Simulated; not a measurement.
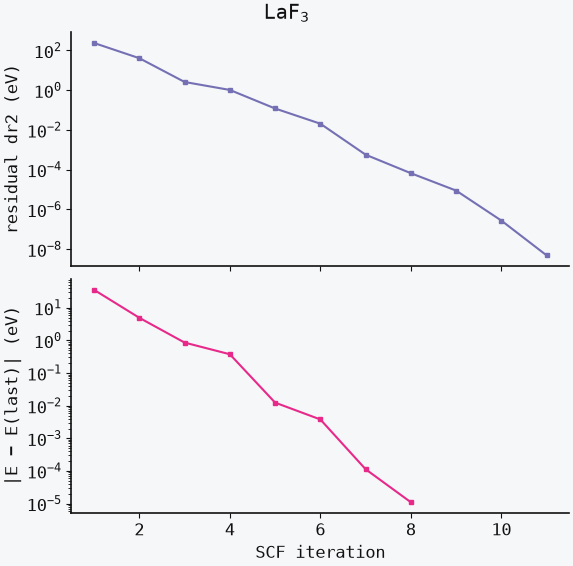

The plot shows the SCF iterations of a calculation: density residual dr2, distance of the Harris–Foulkes energy from its last value. Energy differences below 3 × 10⁻⁶ eV aren't drawn. The starting density is a sum of atomic densities corrected by a trained network.

LaF3 (4 atoms in the cell, total charge −4), run with an electronic-structure code.

```
crystal:
  lattice:
    - [-1.8844996373, 1.8844996373, 3.2879993672]
    - [1.8844996373, -1.8844996373, 3.2879993672]
    - [1.8844996373, 1.8844996373, -3.2879993672]
  atoms:
    - { symbol: La, position: [0.0, 0.0, 0.0] }
    - { symbol: F, position: [0.25, 0.75, 0.5] }
    - { symbol: F, position: [0.75, 0.25, 0.5] }
    - { symbol: F, position: [0.5, 0.5, 0.0] }
basis:
  ecutwfc: 420
  ecutrho_ratio: 4
kpoints:
  mp_grid: { grid: [12, 12, 12] }
hamiltonian:
  xc: pbesol
scf:
  occupations: { method: gaussian, width: 0.05 }
  max_iter: 50
output:
  forces: true
  stress: true
total_charge: -4
```

Run as:
```bash
dft run input.yaml --threads 4 --pin off --max-ram 9216MiB --backend cpu --events-out ev --progress --plain --runs-dir out
```

Was self-consistency reached?

Answer. It converged, after 11 iterations. The residual falls at every step. From the first spectrum the program read the system as a metal and chose the Kerker preconditioner.

Is anything amiss with this input?

Answer. The input holds a fault (a charge that the system can't hold). The SCF closed all the same, which doesn't make the results meaningful for the real system.

Cost: the run behind this (4 atoms in its input) took 3.1 s on 4 threads of AMD EPYC 7R43 (Zen 3), with a peak memory of 0.5 GiB. The host was shared, so the time is rough. The program was a development build.
